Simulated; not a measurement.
# Charge states of H_i in BeH₂

An H interstitial, placed in a void with 6 neighbours (H_i) in BeH₂ (Ibam), in a supercell of 72 atoms. The energies are PBEsol results of an electronic-structure code. Zero on the horizontal axis is the valence edge.

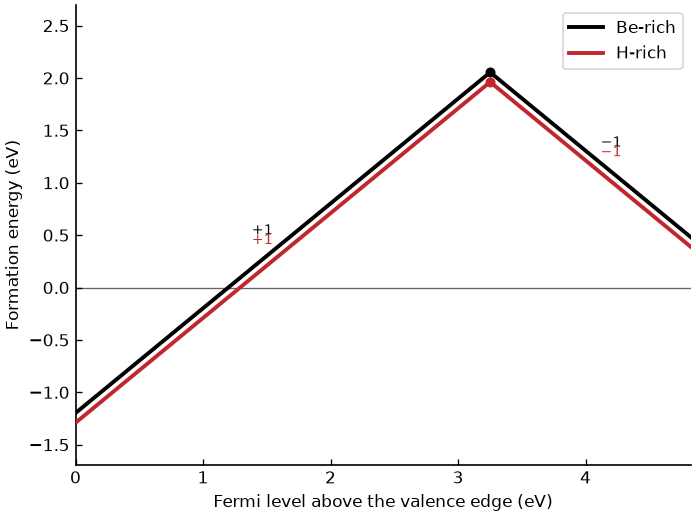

From the valence edge to the conduction edge the lowest charge state goes +1 → −1. The transition level is ε(+1/−1) = 3.25 eV, counted from the valence edge. 0 is never the lowest state: the defect goes from +1 straight to −1, which is called negative-U behaviour. Going from Be-rich to H-rich conditions lowers all formation energies by 0.09 eV and leaves the transition levels where they are. Under Be-rich and H-rich conditions the energy falls below zero for some positions of the Fermi level, where the crystal would take up the defect by itself. Each limit is set by that element alone; where another compound of these elements is stable, the true range is narrower. Charge states from +1 to −1 were run. Only this site was run; in some charge states another one may be lower. The corrections for finite cell size reach 0.44 eV. PBEsol gives a gap of 4.83 eV, probably less than the measured one, and it can misplace deep levels by an eV or more. Whether BeH₂ takes this structure at room conditions isn't tested here.

Unless a measurement is named, the values are calculated.

Wall times in the study that this comes from, which may hold more runs than are used here, all on 4 threads of Arm Neoverse V2, shared host:

| run | level | formula | atoms | charge | k-mesh | cutoff | runs | wall time |
| --- | --- | --- | --- | --- | --- | --- | --- | --- |
| relaxation of atoms | PBEsol | Be24H49 | 73 | -1 | 1×1×1 | 420 eV | 1 | 28 s |
| relaxation of atoms | PBEsol, spin-polarised | Be24H49 | 73 | 0 | 1×1×1 | 420 eV | 1 | 79 s |
| relaxation of atoms | PBEsol | Be24H49 | 73 | +1 | 1×1×1 | 420 eV | 1 | 48 s |
| relaxation of atoms | PBEsol | BeH2 | 72 | 0 | 1×1×1 | 420 eV | 1 | 5.7 s |
| SCF and bands | PBEsol | BeH2 | 18 | 0 | 8×8×8 | 420 eV | 2 | 29 to 30 s each |
| SCF, from a saved state | PBEsol | Be24H49 | 73 | -1 | 2×2×2 | 420 eV | 1 | 15 s |
| SCF, from a saved state | PBEsol, spin-polarised | Be24H49 | 73 | 0 | 2×2×2 | 420 eV | 2 | 29 to 34 s each |
| SCF and fields at the nuclei, from a saved state | PBEsol, spin-polarised | Be24H49 | 73 | 0 | 2×2×2 | 420 eV | 1 | 32 s |
| SCF, from a saved state | PBEsol | Be24H49 | 73 | +1 | 2×2×2 | 420 eV | 1 | 15 s |
| SCF | PBEsol | BeH2 | 72 | 0 | 2×2×2 | 420 eV | 1 | 10 s |
| place-levels (post-processing) | PBEsol | Be24H49 | 73 | 0 | – | – | 1 | 0.34 s |

Each time is that of one step. Some steps read the files of earlier runs, which need not all be listed here.
